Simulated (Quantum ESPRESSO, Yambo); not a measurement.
# CsI (Pm-3m): Bethe-Salpeter spectra with Yambo, part 3 of 3

Wanted: excitons and ε₂ of CsI (Pm-3m).

Quantum ESPRESSO 7.5 and Yambo 5.3.0; PBE and many-body steps on it, plane waves. Known limits of the many-body steps: not at the basis limit; no spin-orbit coupling in some runs; bindings not settled in the k mesh.

So far. Step 8 (Empty states on the mesh, 6×6×6 mesh, 70 bands): On this mesh the gap is 3.640 eV. Step 10 (k mesh (6×6×6)): The lowest state lies at 4.932 eV, 0.485 eV under the direct gap.

## 11. Spectrum in a wider window

Level of this step: Bethe-Salpeter equation on PBE with a scissors shift with spin-orbit coupling, plane waves, norm-conserving pseudopotentials (Yambo).

File bse6.in:

```
optics
bss
bse
em1s
dipoles
rim_cut
RandQpts= 1000000
RandGvec= 1 RL
Chimod= "HARTREE"
BSKmod= "SEX"
BSEmod= "resonant"
BSSmod= "h"
BSENGexx= 20 Ry
BSENGBlk= 4 Ry
% BSEQptR
 1 | 1 |
%
% BSEBands
 21 | 38 |
%
% BEnRange
 0 | 10 | eV
%
% BDmRange
 0.1 | 0.1 | eV
%
BEnSteps= 101
% BLongDir
 1 | 0 | 0 |
%
% BndsRnXs
 11 | 70 |
%
NGsBlkXs= 4 Ry
% LongDrXs
 1 | 1 | 1 |
%
% KfnQP_E
 1.777 | 1.0 | 1.0 |
%
BSHayTrs= -0.02
FFTGvecs= 34 Ry
```

Command:

```
OMP_NUM_THREADS=2 mpirun -n 2 yambo -F bse6.in -J bse6,bse5_W -C bse6 > bse6.log
```

The program printed:

```text
 Yambo, version 5.3.0

 [02] CORE Variables Setup
 =========================

  [... cell, symmetries and grids as in the set-up ...]

  [02.05] Energies & Occupations
  ==============================

  [X] === General ===
  [X] Electronic Temperature                        :  0.000000  0.000000 [eV K]
  [X] Bosonic    Temperature                        :  0.000000  0.000000 [eV K]
  [X] Finite Temperature mode                       : no
  [X] El. density                                   :  0.27300E+24 [cm-3]
  [X] Fermi Level                                   :  4.390608 [eV]

  [X] === Gaps and Widths ===
  [X] Conduction Band Min                           :  3.639504 [eV]
  [X] Valence Band Max                              :  0.000000 [eV]
  [X] Filled Bands                                  :  26
  [X] Empty Bands                                   :   27   70
  [X] Direct Gap                                    :  3.639504 [eV]
  [X] Direct Gap localized at k                     :  1
  [X] Indirect Gap                                  :  3.639504 [eV]
  [X] Indirect Gap between kpts                     :  1  1
  [X] Last valence band width                       :  1.314725 [eV]
  [X] 1st conduction band width                     :  2.991020 [eV]

 [03] Transferred momenta grid and indexing
 ==========================================

 IBZ Q-points                                      :  20
 BZ  Q-points                                      :  216

 K/Q-points units:
 rlu = crystal or reduced units; cc = cartesian coordinates; iku = interal k-units

 Q [ 1]         [rlu]:  0.000000  0.000000  0.000000
 Q [ 2]         [rlu]:  0.000000  0.000000  0.166667
 Q [ 3]         [rlu]:  0.000000  0.000000  0.333333
[...]
[K+QP] Last valence band width                    :  1.314725 [eV]
  [K+QP] 1st conduction band width                  :  2.991020 [eV]

  [coarse-grid] Minimum Bare Gap        [ev]:  3.639504
  [coarse-grid] Minimum Gap Correction  [ev]:  1.777000

  Eqp @ K [ 1]
  -44.13614 -44.13614 -44.13614 -44.13614 -42.42430 -42.42430 -42.42343 -42.42343
  -42.42343 -42.42343 -20.59293 -20.59293 -10.88414 -10.88414  -8.45422  -8.45422
   -6.81645     -6.81645     -6.81645     -6.81645     -1.05863     -1.05863    -0.283662E-7 -0.273721E-7
[...]
Eqp @ K [ 2]
[...]
Eqp @ K [ 3]
[...]
Eqp @ K [ 8]
[...]
Eqp @ K [ 9]
[...]
[... 61 further rows ...]
   11.36787  11.36787  12.34482  12.34482  13.93432  13.93435  14.94626  14.94626
   14.94627  14.94628  14.98894  14.98897  15.40067  15.40067  15.40067  15.40067

 [06] Dipoles
 ============

  [06.01] Setup: observables and procedures
  =========================================

  [WARNING] [r,Vnl^pseudo] included in position and velocity dipoles.

  [WARNING] In case H contains other non local terms, these are neglected

 [07] Static Dielectric Matrix
 =============================

    [08.01.05.02] Main kernel loop
    ==============================

    [08.01.05.03] Wave-Function Phases
    ==================================

    [BSE] WF phases found       :  23.73843 [o/o]

   [08.01.06] BSE solver(s) @q1
   ============================

   [08.01.07] Haydock Solver in the optics basis @q1 using the hermitian scheme
   ============================================================================

   Accuracy (requested)      : -0.020000 [o/o]

   [WARNING] [EPS_extend] Possible inaccuracy in the EPS prolungation

   [WARNING] [EPS_extend] Possible inaccuracy in the EPS prolungation

   [WARNING] [EPS_extend] Possible inaccuracy in the EPS prolungation

[...]
[WARNING] [EPS_extend] Possible inaccuracy in the EPS prolungation

   [WARNING] [EPS_extend] Possible inaccuracy in the EPS prolungation
   Iterations                :   83

 [11] Game Over & Game summary
```

This step gave:

* transitions in the window: 15552
* direct gap of the transition levels: 5.417 eV

The ε₂ has structure finer than the step of the table below, so its rows give means over 0.5 eV, whole bins alone (the curve runs from 0 to 10 eV). Peaks (eV: height): BSE 5.40: 5.48, 6.00: 7.23, 7.10: 5.29, 8.20: 5.24; no electron-hole interaction 7.20: 5.75, 7.70: 7.95, 8.20: 5.73, 8.80: 5.95.

Field along x; broadening 0.1 eV; transition window only. Limits: finite bands, cutoff and mesh; exciton not shown settled in the k mesh. The ε₂ by photon energy; means over each step:

| photon energy (eV) | BSE | no electron-hole interaction |
| --- | --- | --- |
| 0.5 | 0.0160 | 0.0104 |
| 1.0 | 0.0193 | 0.0121 |
| 1.5 | 0.0237 | 0.0141 |
| 2.0 | 0.0299 | 0.0167 |
| 2.5 | 0.0393 | 0.0202 |
| 3.0 | 0.0544 | 0.0250 |
| 3.5 | 0.0822 | 0.0319 |
| 4.0 | 0.147 | 0.0426 |
| 4.5 | 0.498 | 0.0616 |
| 5.0 | 2.99 | 0.120 |
| 5.5 | 4.25 | 0.384 |
| 6.0 | 5.70 | 1.00 |
| 6.5 | 4.01 | 2.10 |
| 7.0 | 4.48 | 4.38 |
| 7.5 | 3.14 | 5.63 |
| 8.0 | 3.53 | 5.25 |
| 8.5 | 3.30 | 4.39 |
| 9.0 | 1.75 | 4.89 |
| 9.5 | 1.08 | 3.76 |

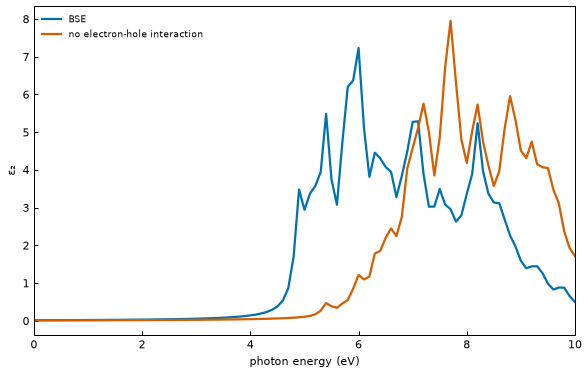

ε₂, plotted against photon energy.

## 12. The runs together

| run | mesh | transitions | broadening (eV) | direct gap (eV) | lowest state (eV) | binding (eV) | mesh cell's term (eV) | tallest peak (eV) | height |
| --- | --- | --- | --- | --- | --- | --- | --- | --- | --- |
| excitons | 4×4×4 | 1536 | 0.1 | 5.417 | 4.719 | 0.698 | 0.717 | 5.65 | 7.44 |
| k mesh (6×6×6) | 6×6×6 | 3456 | 0.1 | 5.417 | 4.932 | 0.485 | 0.486 | 6.10 | 5.07 |
| spectrum in a wider window | 6×6×6 | 15552 | 0.1 | 5.417 | - | - | - | 6.00 | 7.23 |

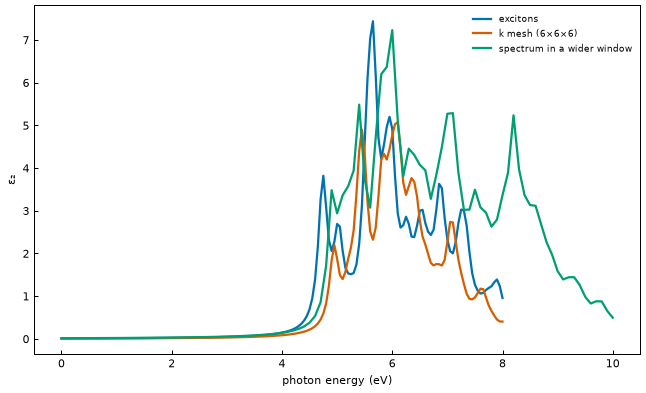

The spectra of the runs.

## 13. Results

* excitons: lowest state 4.719 eV (not settled in the k mesh)
* k mesh (6×6×6): lowest state 4.932 eV (not settled in the k mesh)
* spectrum in a wider window: tallest peak 6.0 eV

What this shows: On the 4×4×4 mesh the lowest exciton lies at 4.719 eV, 0.698 eV below the direct gap; one cell of the mesh carries a screened Coulomb term of 0.72 eV, so this binding is not shown settled. That state is dark or weak; the first strong one lies at 4.741 eV. Bindings below are those of the lowest state. k mesh (6×6×6), against «excitons (4×4×4)»: the lowest state moves by +0.213 eV (keys changed: BSEBands, the mesh and the band window). Spectrum in a wider window, against «k mesh (6×6×6)»: the tallest peak goes from 6.10 eV to 6.00 eV (keys changed: BSEBands, BSSmod, BEnRange, BSHayTrs, BEnSteps and the band window). Lines within a few meV of each other can be one level split by numerical noise, or distinct levels. Screening is static and electronic alone, and only transitions inside the band window count.

[Paths, hosts, dates, memory and timing lines, banners, echoed tables and standing remarks are left out of the program output.]

[Logs are printed without paths, hosts, clocks, repeated set-up lines and the standing remarks that a program may print on its own settings, such as how far it seeks lower states.]

[Runs of the session that timed out or met a known fault of the program may be left out.]

[Hosts, paths, dates, database ids (printed as entryN), source tags and the programs' standing remarks are cut or masked in the printed files.]
